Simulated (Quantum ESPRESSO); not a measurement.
# Atoms in SiP₂

SiP₂ in the cubic space group Pa3̄, with a = 5.691 Å. This is the relaxed structure, by PBEsol in Quantum ESPRESSO.

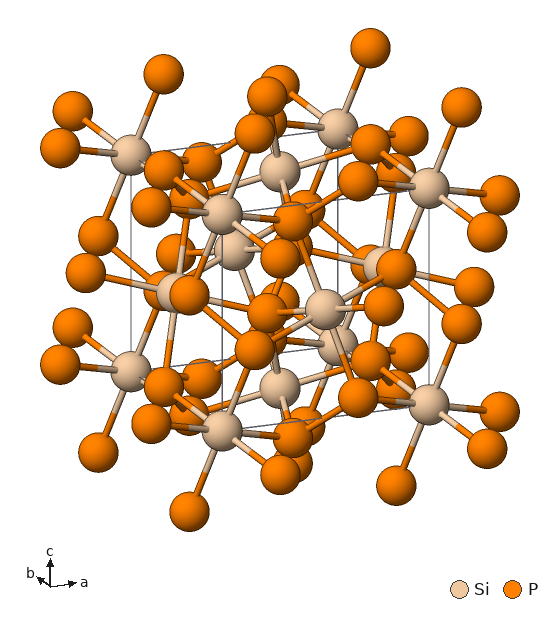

The frame is the conventional cell. Atoms beyond the cell are drawn where they complete the neighbours of those inside.

**How many P atoms surround each Si, and how are they arranged?** Six P, at the corners of an octahedron, 2.39 Å away.

**And seen from P: to which atoms is it bound?** To one P and three Si.

Cost of the run (Quantum ESPRESSO's pw.x, cell relaxation, PBEsol, SiP2, 12 atoms, k-mesh 6×6×6, cutoff 598.7 eV): 2.4 min of wall time on 4 MPI ranks of Arm Neoverse V1, shared host.

[This study's Quantum ESPRESSO runs used version 7.5.]
